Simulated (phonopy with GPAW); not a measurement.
# Vibrational modes of CO₂

CO₂, orthorhombic, space group Cmce (No. 64). Drawn are two of the zone-centre modes. The arrows give direction and relative size of each atom's displacement. Modes computed with LDA in GPAW and phonopy by finite displacements in a 1 × 1 × 1 supercell (6 × 6 × 4 k-points for the unit cell).

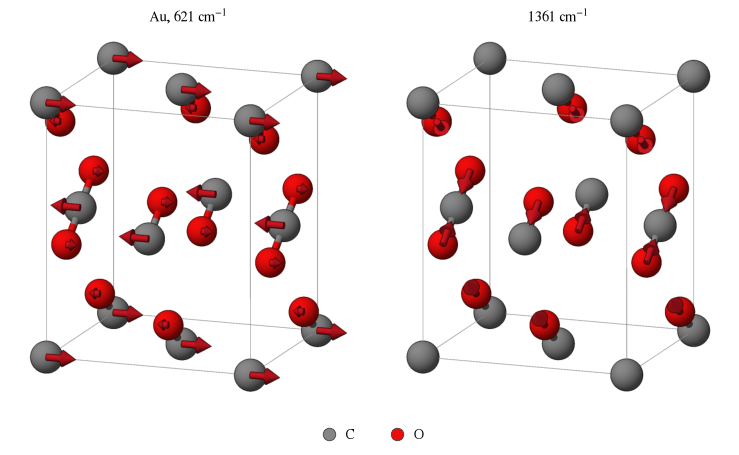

The Au mode at 621 cm⁻¹: C has 73 % of the kinetic energy. The mode at 1361 cm⁻¹: the C atoms stay at rest and the O atoms move.

The structure is taken as given: this run doesn't tell whether it is the form that the compound takes at room conditions.

Run time: 2.9 min on 4 MPI ranks of Intel Xeon at 2.70GHz, shared host (GPAW, forces on displaced supercells, LDA, CO2, 6 atoms, k-mesh 6×6×4, supercell 1×1×1).
